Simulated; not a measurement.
MoP (P-6m2): the Drude term of Re ε in the infrared

Re ε of MoP (P-6m2) along x at low photon energies is read from one computed spectrum; the carriers' damping was typed as γ = 0.1 eV. x, y and z are the Cartesian axes of the input cell.

Cell: a, b, c = 3.223, 3.223, 3.191 Å (primitive vectors), 2 atoms.

Method: PBE, independent particles, k-mesh 12×12×11 with interpolation inside its cells, Gaussian parameter 0.15 eV.

Launch of the response step: `dft run input.yaml --threads 4 --pin off --max-ram 8192MiB --backend cpu --events-out ev --progress --plain --runs-dir out`. The run took 29 s, on 4 threads of Arm Neoverse V2 (shared host).

```tsv
photon energy E (eV)	wavelength (µm)	Re ε
0.25	4.96	-339.2
0.30	4.13	-238.5
0.35	3.54	-173.2
0.40	3.10	-128.7
0.50	2.48	-73.5
0.60	2.07	-41.8
0.70	1.77	?
```

A Drude term over a constant background gives Re ε = ε_b − ωp²/(E² + γ²), linear in 1/(E² + γ²).

Working, on the rows shown:

| x = 1/(E² + γ²) (eV⁻²) | y = Re ε |
| --- | --- |
| 13.7931 | -339.2 |
| 10 | -238.5 |
| 7.54717 | -173.2 |
| 5.88235 | -128.7 |
| 3.84615 | -73.5 |
| 2.7027 | -41.8 |

Means: x̄ = 7.2952, ȳ = -165.82. Σ(x − x̄)(y − ȳ) = -2265, Σ(x − x̄)² = 84.59. Slope = -2265 / 84.59 = -26.78; intercept = ȳ − slope · x̄ = 29.574. The line misses the rows shown by at most 1.

Problem. Predict the last column of the withheld row from the fit.

Solution. At x = 2 the line gives y = -23.992. The run gave -23.3, so the extrapolation is off by 0.69, 0.2 % of the range in the table.

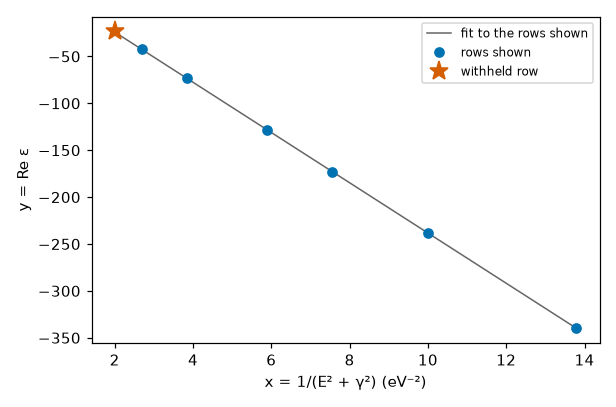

Refitted with all rows, the slope is -26.81 and the intercept 29.862. These give ωp = √(−slope) = 5.18 eV, against 5.16 eV from the program's Fermi-surface sum, and a background ε_b = 29.9 from interband transitions. The values come from a sum over the points of one k-mesh and carry its error, which is largest for Fermi-surface quantities. Spin-orbit coupling is left out.

[Logs are printed without paths, hosts, clocks, repeated set-up lines and the standing remarks that a program may print on its own settings, such as how far it seeks lower states.]
